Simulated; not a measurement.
## Charge state 0 of Mo_Ga in GaN (F-43m)

One charge state (0) of a substitutional impurity in GaN (F-43m), run in a cell of 54 host atoms with 1 Ga taken out and 1 Mo put in.

Method: plane-wave PAW DFT, r2SCAN; relaxation and single points of a defect supercell.

### Step 1. Starting point

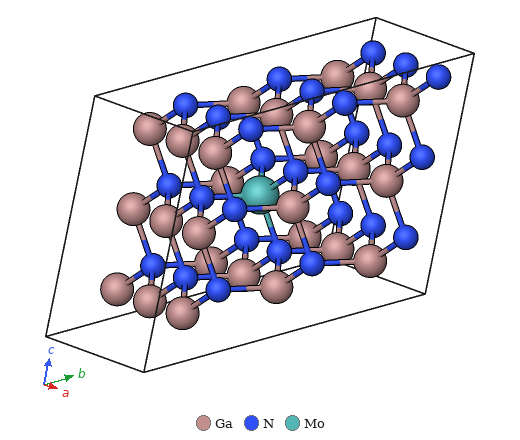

The cell as given, slightly off an axis (gallium pink, nitrogen blue, molybdenum teal).

The cell holds 54 atoms: 26 Ga, 27 N and 1 Mo. Its edges and angles: a = 9.542 Å, b = 9.542 Å, c = 9.542 Å, α = 60.0°, β = 60.0°, γ = 60.0°. It derives from GaN (space group F-43m). Nearest the centre at fractional (0.333, 0.667, 0.667): Mo35 at 0.00 Å, N30 at 1.95 Å, N18 at 1.95 Å, N34 at 1.95 Å, N36 at 1.95 Å, Ga33 at 3.18 Å, Ga17 at 3.18 Å, Ga29 at 3.18 Å.

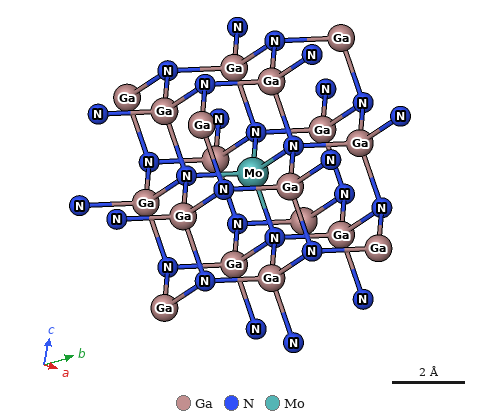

The atoms within 5 Å of the centre.

As a file:

```xyz
54
Lattice="0.0000 6.7473 6.7473 6.7473 0.0000 6.7473 6.7473 6.7473 0.0000" Properties=species:S:1:pos:R:3 pbc="T T T"
Ga    0.0000    0.0000    0.0000
N     1.1245    1.1245    1.1245
Ga    2.2491    2.2491    0.0000
N     3.3736    3.3736    1.1245
Ga    4.4982    4.4982    0.0000
N     5.6227    5.6227    1.1245
Ga    2.2491    0.0000    2.2491
N     3.3736    1.1245    3.3736
Ga    4.4982    2.2491    2.2491
N     5.6227    3.3736    3.3736
Ga    6.7473    4.4982    2.2491
N     7.8718    5.6227    3.3736
Ga    4.4982    0.0000    4.4982
N     5.6227    1.1245    5.6227
Ga    6.7473    2.2491    4.4982
N     7.8718    3.3736    5.6227
Ga    8.9964    4.4982    4.4982
N    10.1209    5.6227    5.6227
Ga    0.0000    2.2491    2.2491
N     1.1245    3.3736    3.3736
Ga    2.2491    4.4982    2.2491
N     3.3736    5.6227    3.3736
Ga    4.4982    6.7473    2.2491
N     5.6227    7.8718    3.3736
Ga    2.2491    2.2491    4.4982
N     3.3736    3.3736    5.6227
Ga    4.4982    4.4982    4.4982
N     5.6227    5.6227    5.6227
Ga    6.7473    6.7473    4.4982
N     7.8718    7.8718    5.6227
Ga    4.4982    2.2491    6.7473
N     5.6227    3.3736    7.8718
Ga    6.7473    4.4982    6.7473
N     7.8718    5.6227    7.8718
Mo    8.9964    6.7473    6.7473
N    10.1209    7.8718    7.8718
Ga    0.0000    4.4982    4.4982
N     1.1245    5.6227    5.6227
Ga    2.2491    6.7473    4.4982
N     3.3736    7.8718    5.6227
Ga    4.4982    8.9964    4.4982
N     5.6227   10.1209    5.6227
Ga    2.2491    4.4982    6.7473
N     3.3736    5.6227    7.8718
Ga    4.4982    6.7473    6.7473
N     5.6227    7.8718    7.8718
Ga    6.7473    8.9964    6.7473
N     7.8718   10.1209    7.8718
Ga    4.4982    4.4982    8.9964
N     5.6227    5.6227   10.1209
Ga    6.7473    6.7473    8.9964
N     7.8718    7.8718   10.1209
Ga    8.9964    8.9964    8.9964
N    10.1209   10.1209   10.1209
```

The host's dielectric constants go in as inputs: 6.00 for the electrons alone, 10.56 with the ions, computed on the host (DFPT, PBEsol, on the r2SCAN cell), and a cell off the functional's own equilibrium shifts the ionic part.

The cell's shortest repeat is 9.5 Å.

Spin is on, and the cell's moment is fixed at 1 μB.

### Step 2. Geometry, r2SCAN

Random displacements of about 0.05 Å break the site symmetry at the start, so that the relaxation can reach a distorted minimum if there is one. Forces are taken on a 2×2×2 shifted mesh. The electron count is odd, so at least one spin is unpaired; this run locks the moment at 1 μB.

The input, q0_M1.relax/input.yaml:

```yaml
crystal:
  lattice:
    - [0.0, 6.74729083, 6.74729083]
    - [6.74729083, 0.0, 6.74729083]
    - [6.74729083, 6.74729083, 0.0]
  atoms:
    - { symbol: Ga, position: [0.0, 0.0, 0.0] }
    - { symbol: "N", position: [0.08333333, 0.08333333, 0.08333333] }
    - { symbol: Ga, position: [0.0, 0.0, 0.33333333] }
    - { symbol: "N", position: [0.08333333, 0.08333333, 0.41666667] }
    - { symbol: Ga, position: [0.0, 0.0, 0.66666667] }
    - { symbol: "N", position: [0.08333333, 0.08333333, 0.75] }
    - { symbol: Ga, position: [0.0, 0.33333333, 0.0] }
    - { symbol: "N", position: [0.08333333, 0.41666667, 0.08333333] }
    - { symbol: Ga, position: [0.0, 0.33333333, 0.33333333] }
    - { symbol: "N", position: [0.08333333, 0.41666667, 0.41666667] }
    - { symbol: Ga, position: [0.0, 0.33333333, 0.66666667] }
    - { symbol: "N", position: [0.08333333, 0.41666667, 0.75] }
    - { symbol: Ga, position: [0.0, 0.66666667, 0.0] }
    - { symbol: "N", position: [0.08333333, 0.75, 0.08333333] }
    - { symbol: Ga, position: [0.0, 0.66666667, 0.33333333] }
    - { symbol: "N", position: [0.08333333, 0.75, 0.41666667] }
    - { symbol: Ga, position: [0.0, 0.66666667, 0.66666667] }
    - { symbol: "N", position: [0.08333333, 0.75, 0.75] }
    - { symbol: Ga, position: [0.33333333, 0.0, 0.0] }
    - { symbol: "N", position: [0.41666667, 0.08333333, 0.08333333] }
    - { symbol: Ga, position: [0.33333333, 0.0, 0.33333333] }
    - { symbol: "N", position: [0.41666667, 0.08333333, 0.41666667] }
    - { symbol: Ga, position: [0.33333333, 0.0, 0.66666667] }
    - { symbol: "N", position: [0.41666667, 0.08333333, 0.75] }
    - { symbol: Ga, position: [0.33333333, 0.33333333, 0.0] }
    - { symbol: "N", position: [0.41666667, 0.41666667, 0.08333333] }
    - { symbol: Ga, position: [0.33333333, 0.33333333, 0.33333333] }
    - { symbol: "N", position: [0.41666667, 0.41666667, 0.41666667] }
    - { symbol: Ga, position: [0.33333333, 0.33333333, 0.66666667] }
    - { symbol: "N", position: [0.41666667, 0.41666667, 0.75] }
    - { symbol: Ga, position: [0.33333333, 0.66666667, 0.0] }
    - { symbol: "N", position: [0.41666667, 0.75, 0.08333333] }
    - { symbol: Ga, position: [0.33333333, 0.66666667, 0.33333333] }
    - { symbol: "N", position: [0.41666667, 0.75, 0.41666667] }
    - { symbol: Mo, position: [0.33333333, 0.66666667, 0.66666667], spin: 1.0 }
    - { symbol: "N", position: [0.41666667, 0.75, 0.75] }
    - { symbol: Ga, position: [0.66666667, 0.0, 0.0] }
    - { symbol: "N", position: [0.75, 0.08333333, 0.08333333] }
    - { symbol: Ga, position: [0.66666667, 0.0, 0.33333333] }
    - { symbol: "N", position: [0.75, 0.08333333, 0.41666667] }
    - { symbol: Ga, position: [0.66666667, 0.0, 0.66666667] }
    - { symbol: "N", position: [0.75, 0.08333333, 0.75] }
    - { symbol: Ga, position: [0.66666667, 0.33333333, 0.0] }
    - { symbol: "N", position: [0.75, 0.41666667, 0.08333333] }
    - { symbol: Ga, position: [0.66666667, 0.33333333, 0.33333333] }
    - { symbol: "N", position: [0.75, 0.41666667, 0.41666667] }
    - { symbol: Ga, position: [0.66666667, 0.33333333, 0.66666667] }
    - { symbol: "N", position: [0.75, 0.41666667, 0.75] }
    - { symbol: Ga, position: [0.66666667, 0.66666667, 0.0] }
    - { symbol: "N", position: [0.75, 0.75, 0.08333333] }
    - { symbol: Ga, position: [0.66666667, 0.66666667, 0.33333333] }
    - { symbol: "N", position: [0.75, 0.75, 0.41666667] }
    - { symbol: Ga, position: [0.66666667, 0.66666667, 0.66666667] }
    - { symbol: "N", position: [0.75, 0.75, 0.75] }
  host:
    repeats: [3, 3, 3]
    atoms:
      - { symbol: Ga, position: [0.0, 0.0, 0.0] }
      - { symbol: "N", position: [0.25, 0.25, 0.25] }
basis:
  ecutwfc: 500
  xc_grid: 2
hamiltonian:
  xc: r2scan
  pseudopotentials: { kind: paw, paw: { folder: soft_1 } }
kpoints:
  mp_grid: { grid: [2, 2, 2], shift: [0.5, 0.5, 0.5] }
magnetization:
  spin_polarized: true
  initial_magnetization: 1
  spin_locking: { lock_magnetization: hard }
scf:
  occupations: { method: fixed }
  max_iter: 60
output:
  forces: true
  charged_corrections:
    epsilon: 6.0
    static_epsilon: 10.56
    defect_position: [0.333333, 0.666667, 0.666667]
relax:
  f_tol: 0.02
  max_steps: 80
  random_displacement: { amplitude: 0.05, seed: 3288 }
checkpoint:
  write: "../q0_M1.relax.run"
  compress: false
  write_wavefunctions: true
  write_every: 100000
```

Started as:

```sh
dft run input.yaml --threads 8 --pin off --max-ram 15073MiB --backend cpu --events-out ev --progress --plain --runs-dir out
```

Numbers of over 12 decimals in the logs are rounded to 6 here.

Output:

```text
[... repeated set-up lines and file paths are left out, and long positions are rounded to six places ...]
Warning: This run holds its total moment fixed (magnetization.spin_locking.lock_magnetization: hard) and mixes its density by anderson or broyden (scf.mixing.algorithm, typed or taken by auto). [...]
Engine: dft, aarch64-unknown-linux-gnu
Pseudopotentials: kind: paw
Pseudopotential: Ga, paw, valence charge 13, recommended cutoff 500 eV (meta_gga), soft_1/Ga.paw
Pseudopotential: N, paw, valence charge 5, recommended cutoff 500 eV (meta_gga), soft_1/N.paw
Pseudopotential: Mo, paw, valence charge 14, recommended cutoff 500 eV (meta_gga), soft_1/Mo.paw
Functional definition: r2SCAN
  parameter k0 = 0.174
  parameter k1 = 0.065
  parameter a1 = 4.9479
  exchange = r2scan_x(k0 = k0, k1 = k1, a1 = a1)
  correlation = r2scan_c
Crystal: 54 atoms, lattice volume = 614.353 Å³
Basis set: ecut = 500 eV, 15593 PW (Γ), exchange–correlation on 144×144×144 points (8 copies of the dense FFT grid, shifted against one another)
Bands: 298, of which v1, the nominal top of the filled ones, is band 244 counted from 1 (243 counted from 0)
Symmetry: 1 space group operations
k-points: 4 of 8 (time reversal used)
Non-local potential: Ga, projectors of the file, l = 0: 2, l = 1: 2, l = 2: 3, l = 3: 1
Non-local potential: N, projectors of the file, l = 0: 2, l = 1: 2, l = 2: 1
Non-local potential: Mo, projectors of the file, l = 0: 3, l = 1: 2, l = 2: 2, l = 3: 1
PAW form: soft (Blöchl's): semilocal exchange-correlation on the pseudo side does not see the compensation charge
PAW frozen core: Ga, regenerated for the run's functional (the file was generated under x = pbe(κ = 0.804, μ = 0.219515), c = pbe(β = 0.066725))
PAW frozen core: N, regenerated for the run's functional (the file was generated under x = pbe(κ = 0.804, μ = 0.219515), c = pbe(β = 0.066725))
PAW frozen core: Mo, regenerated for the run's functional (the file was generated under x = pbe(κ = 0.804, μ = 0.219515), c = pbe(β = 0.066725))
PAW one-centre angular grid: Ga, 590 points (default); XC on 160 Gauss nodes
PAW one-centre angular grid: N, 302 points (default); XC on 160 Gauss nodes
PAW one-centre angular grid: Mo, 590 points (default); XC on 160 Gauss nodes
Initial density: superposition of atomic densities (chi_scale 0.1, normalization cell, long waves kept (reshape's long-wave potential 0.31 eV rms))
Starting moments: Σ|m| = 1 μB on 1 of 54 sites
Initial wavefunctions: pseudopotential atomic-orbital guess
Functional: x = r2scan, c = r2scan; τ floored in thin density (d = 2e-4 eV/Å³)
SCF iter   1: F=—  HF=-113957.139152 eV  |F-HF|=—  |Δ(HF+E_count)|=         —  Δρ=6.86e-2 (↑6.86e-2 ↓6.21e-2)  dr2=1.32e2  dr2_τ=2.52e0  dr2_m=4.06e-1  M=1.000 μB ∫|m|=1.098 μB  β_m=1.20  ethr=3.10e-3  ⟨swp⟩=4.6  Hψ=6372  notcnv=0  defer=400
preconditioner: auto → Resta (q_TF=auto, 2.625 Å⁻¹)  ε∞=4.4  [insulator: Δε(μ)=0.049 eV  Ē_g=17.779 eV  n_scr=168 (ndim 8)  ℏωp=32.8 eV  f_vac=0.000  ε∞_Penn≈4.4]
spin=Collinear: Resta preconditioning applied to the charge; magnetization (m = ρ↑ − ρ↓) channel mixes plain (no charge-response kernel on spin).
SCF iter   2: F=—  HF=-113935.371578 eV  |F-HF|=—  |Δ(HF+E_count)|=    2.18e1  Δρ=3.76e-2 (↑3.76e-2 ↓3.73e-2)  dr2=2.33e1  dr2_τ=4.98e-1  dr2_m=2.61e-1  M=1.000 μB ∫|m|=1.132 μB  β_m=1.20  ethr=3.10e-3  ⟨swp⟩=3.0  Hψ=4628  notcnv=0  defer=418  κ⁻¹=1.0e0(r=1)
SCF iter   3: F=—  HF=-113934.323637 eV  |F-HF|=—  |Δ(HF+E_count)|=    1.05e0  Δρ=2.37e-2 (↑2.37e-2 ↓2.31e-2)  dr2=8.26e0  dr2_τ=3.38e-2  dr2_m=6.35e-3  M=1.000 μB ∫|m|=1.621 μB  β_m=1.20  ethr=3.10e-3  ⟨swp⟩=2.1  Hψ=3459  notcnv=0  defer=408  κ⁻¹=4.9e-2(r=2)
SCF iter   4: F=—  HF=-113934.153464 eV  |F-HF|=—  |Δ(HF+E_count)|=   1.70e-1  Δρ=1.11e-2 (↑1.06e-2 ↓1.11e-2)  dr2=2.07e0  dr2_τ=2.05e-2  dr2_m=1.67e-2  M=1.000 μB ∫|m|=2.402 μB  β_m=1.20  ethr=1.70e-3  ⟨swp⟩=2.4  Hψ=3614  notcnv=0  defer=407  κ⁻¹=1.5e-2(r=3)
SCF iter   5: F=—  HF=-113934.075111 eV  |F-HF|=—  |Δ(HF+E_count)|=   7.84e-2  Δρ=6.46e-3 (↑6.27e-3 ↓6.46e-3)  dr2=6.12e-1  dr2_τ=7.01e-3  dr2_m=1.16e-2  M=1.000 μB ∫|m|=2.457 μB  β_m=1.20  ethr=4.25e-4  ⟨swp⟩=2.9  Hψ=3293  notcnv=0  defer=418  κ⁻¹=2.8e-3(r=4)
SCF iter   6: F=—  HF=-113934.126716 eV  |F-HF|=—  |Δ(HF+E_count)|=   5.16e-2  Δρ=4.16e-3 (↑2.56e-3 ↓4.16e-3)  dr2=4.19e-1  dr2_τ=5.24e-3  dr2_m=1.07e-2  M=1.000 μB ∫|m|=1.917 μB  β_m=1.20  ethr=1.26e-4  ⟨swp⟩=3.5  Hψ=4276  notcnv=0  defer=420  κ⁻¹=8.8e-4(r=5)
SCF iter   7: F=—  HF=-113934.124776 eV  |F-HF|=—  |Δ(HF+E_count)|=   1.94e-3  Δρ=2.35e-3 (↑1.95e-3 ↓2.35e-3)  dr2=1.19e-1  dr2_τ=8.11e-4  dr2_m=8.01e-4  M=1.000 μB ∫|m|=1.904 μB  β_m=1.20  ethr=8.60e-5  ⟨swp⟩=3.0  Hψ=4209  notcnv=0  defer=418  κ⁻¹=2.3e-4(r=6)
SCF iter   8: F=—  HF=-113934.132498 eV  |F-HF|=—  |Δ(HF+E_count)|=   7.72e-3  Δρ=1.40e-3 (↑1.40e-3 ↓1.38e-3)  dr2=2.54e-2  dr2_τ=1.59e-4  dr2_m=1.48e-4  M=1.000 μB ∫|m|=1.958 μB  β_m=1.20  ethr=2.44e-5  ⟨swp⟩=2.9  Hψ=4352  notcnv=0  defer=420  κ⁻¹=6.1e-5(r=7)
SCF iter   9: F=—  HF=-113934.145421 eV  |F-HF|=—  |Δ(HF+E_count)|=   1.29e-2  Δρ=7.17e-4 (↑5.79e-4 ↓7.17e-4)  dr2=1.16e-2  dr2_τ=1.11e-4  dr2_m=2.47e-4  M=1.000 μB ∫|m|=2.028 μB  β_m=1.20  ethr=5.21e-6  ⟨swp⟩=3.1  Hψ=3974  notcnv=0  defer=420  κ⁻¹=1.6e-5(r=8)
[...]
relax step   6: F+E_penalty+E_count = -113935.67705096 eV  Δ(F+E_penalty+E_count) = +3.315e-2 eV  max|allowed force component| = 9.694e-1 eV/Å  Δτ_max = 0.1538 Å  (14 SCF iters, dr2 threshold 4.03e-6 eV, rejected (line search))
relax step   7: F+E_penalty+E_count = -113935.71622485 eV  Δ(F+E_penalty+E_count) = -6.027e-3 eV  max|allowed force component| = 4.336e-1 eV/Å  Δτ_max = 0.0769 Å  (14 SCF iters, accepted)
relax step   8: F+E_penalty+E_count = -113935.72515471 eV  Δ(F+E_penalty+E_count) = -8.930e-3 eV  max|allowed force component| = 9.344e-2 eV/Å  Δτ_max = 0.0479 Å  (8 SCF iters, dr2 threshold 1.63e-5 eV, accepted)
relax step   9: F+E_penalty+E_count = -113935.72621531 eV  Δ(F+E_penalty+E_count) = -1.061e-3 eV  max|allowed force component| = 2.038e-2 eV/Å  Δτ_max = 0.0102 Å  (8 SCF iters, dr2 threshold 5.46e-7 eV, accepted)
[...]
relax step  10: F+E_penalty+E_count = -113935.72641211 eV  Δ(F+E_penalty+E_count) = -1.968e-4 eV  max|allowed force component| = 7.495e-3 eV/Å  Δτ_max = 0.0020 Å  (8 SCF iters, accepted)
NSCF: frozen V_eff on 4 k-points
the band table was solved once a step of the walk had ended and its energy, with any forces and stress, was formed, with the checks that follow a solve (9277 applications of the Hamiltonian). They found nothing against the state; [...]
iter 1 solved again at ethr=2.03e-11 eV; its pass at ethr=3.10e-3 eV (dr2=9.90e-8 eV) is discarded
SCF iter   1: F=—  HF=-113935.726412 eV  |F-HF|=—  |Δ(HF+E_count)|=         —  Δρ=2.28e-6 (↑2.22e-6 ↓2.28e-6)  dr2=9.91e-8  dr2_τ=1.05e-9  dr2_m=1.40e-9  M=1.000 μB ∫|m|=1.869 μB  β_m=1.20  ethr=2.03e-11  ⟨swp⟩=1.0  Hψ=6624  notcnv=0
SCF iter   2: F=-113935.726412 eV  HF=-113935.726412 eV  |F-HF|=2.05e-8  |Δ(HF+E_count)|=   3.24e-8  Δρ=1.72e-6 (↑1.68e-6 ↓1.72e-6)  dr2=6.08e-8  dr2_τ=4.87e-10  dr2_m=1.42e-10  M=1.000 μB ∫|m|=1.869 μB  ethr=2.03e-11  ⟨swp⟩=3.0  Hψ=6312  notcnv=0
SCF 11 converged in 2 iterations: F = -113935.726412 eV  dr2 = 6.08e-8
NSCF: frozen V_eff on 4 k-points
the band table was solved once a step of the walk had ended and its energy, with any forces and stress, was formed, with the checks that follow a solve (7155 applications of the Hamiltonian). They found nothing against the state; [...]
SCF converged after 2 iterations
Stability not checked: this state was not tested for a lower state beside it, because the mixer in use, unlike msr1, does not test its closes by its own steps (another_mixer; see scf.mixing.algorithm and scf.lower_state_search)
Magnetization: 1.0000 μB (244.0000 up, 243.0000 down)
Absolute magnetization: 1.8829 μB (∫|ρ↑−ρ↓|, with the PAW one-centre terms)
Spin contamination: 0.5279 ħ² per cell (⟨S²⟩ above its minimum at these occupations)
Per-site moments (μB) at R_I (Å): [(-0.000946142, 0.802184), (-0.00463442, 0.802323), (-0.000958975, 0.802323), [... 51 left out ...]
Free energy (F): -113935.726412 eV
Harris-Foulkes:  -113935.726412 eV  (|F-HF|=2.05e-8)
Internal energy: -113935.726412 eV  (E = F + TS)
E sigma→0 (E₀):  -113935.726412 eV
Fermi energy:    12.575743 (↑ 11.742460, ↓ 12.652568) eV
--- Per-component energies (eV) ---
  E_band       = -475.515918
  E_kinetic    = 6811.897360
  E_local      = -37809.025080  (includes V_loc(G=0)·N_el)
  E_nonlocal   = -1192.674458
  E_hartree    = 23700.970034
  E_xc         = -3243.934156
  E_vxc        = -3971.506725  (∫ρ·V_xc dr)
  E_paw        = -59034.417710  (= ΣΔE_a)
  E_vpaw       = -11935.688709  (= ΣTr[D̂ρ^β])
  E_aug_tail   = 0.000475  (compensation charges beyond the density's cutoff)
  E_vtau       = 219.541842  (kinetic-family band-sum trace: ∫τ·v_τ [+ j·A + Jᵃ·Aᵃ] dr)
  E_ewald      = -43150.543727
  E_core_change = -17.999150  (= ΣΔE_core)
  E_smearing   = -0.000000  (= −TS)
  E_closure    = 0.000000  (closes the sum)
  Σ components = -113935.726412   (vs F -113935.726412, Δ=0.00e0)
--- Forces (eV/Å), atoms counted from 1 ---
  atom   1  Ga     0.00199651    -0.00014923     0.00069987
  atom   2  N     -0.00162996    -0.00058709     0.00032233
  [... 14 atoms left out ...]
  atom  17  Ga     0.00314170    -0.00382556    -0.00411028
  atom  18  N      0.00001539    -0.00184613    -0.00336601
  [... 6 atoms left out ...]
  atom  25  Ga    -0.00093972    -0.00191292    -0.00188317
  [... 3 atoms left out ...]
  atom  29  Ga    -0.00742542     0.00271617    -0.00664458
  atom  30  N     -0.00027318    -0.00240037     0.00151123
  [... 2 atoms left out ...]
  atom  33  Ga    -0.00312042    -0.00416298     0.00316285
  atom  34  N     -0.00498371    -0.00302139     0.00129820
  atom  35  Mo     0.00492046     0.00532423    -0.00260297
  atom  36  N      0.00165354    -0.00449873     0.00101915
  [... 10 atoms left out ...]
  atom  47  Ga    -0.00257456    -0.00155856    -0.00083103
  [... 7 atoms left out ...]
  max |Σ_I F_I| component: 6.26e-3 eV/Å
--- Band table (eV; the first three rows and the last of 8) ---
  k-point 0 ↑: bands = ["-51.6837", "-25.6014", "-25.1580", "-24.9895", [... 290 left out ...] "18.9379", "19.0710", "19.1302", "19.2053"]
  k-point 1 ↑: bands = ["-51.6837", "-25.6014", "-25.1580", "-24.9895", [... 290 left out ...] "18.6947", "18.9731", "19.0209", "19.0852"]
  [... further k-points left out ...]
--- Relaxed structure (10 steps of the walk, 9 accepted, 0 SCFs on fresh bases) ---
  F+E_penalty+E_count = -113935.72641211 eV   max|allowed force component| = 7.495e-3 eV/Å
  atoms:
    - { symbol: Ga, position: [0.001116, -0.001119, 0.000641] }
    - { symbol: N, position: [0.084330, 0.082313, 0.083828] }
    [... 14 atoms left out ...]
    - { symbol: Ga, position: [-0.003622, 0.664137, 0.666345] }
    - { symbol: N, position: [0.068849, 0.754984, 0.753332] }
    [... 6 atoms left out ...]
    - { symbol: Ga, position: [0.335557, 0.332574, 0.000994] }
    [... 3 atoms left out ...]
    - { symbol: Ga, position: [0.335287, 0.332459, 0.667917] }
    - { symbol: N, position: [0.420259, 0.413118, 0.752905] }
    [... 2 atoms left out ...]
    - { symbol: Ga, position: [0.333736, 0.664137, 0.328964] }
    - { symbol: N, position: [0.420740, 0.755017, 0.401396] }
    - { symbol: Mo, position: [0.321550, 0.680076, 0.654034] }
    - { symbol: N, position: [0.420445, 0.746929, 0.753034] }
    [... 10 atoms left out ...]
    - { symbol: Ga, position: [0.668359, 0.332577, 0.668188] }
    [... 7 atoms left out ...]
```

The job ended after 12 min (8 threads of Arm Neoverse V2, shared host; peak memory 9.8 GiB; 86 min of CPU time).

(Part 1 of 2 ends here.)

[Logs are printed without paths, hosts, clocks, repeated set-up lines and the standing remarks that a program may print on its own settings, such as how far it seeks lower states.]

[Hosts, paths, dates, database ids (printed as entryN), source tags and the programs' standing remarks are cut or masked in the printed files.]

[A defect's name tells the site on which it was built; relaxed atoms can leave that site.]

[For some hosts the program warned that the k-mesh of the response run may be too coarse for force constants and the static dielectric constant; such warnings are not shown here.]
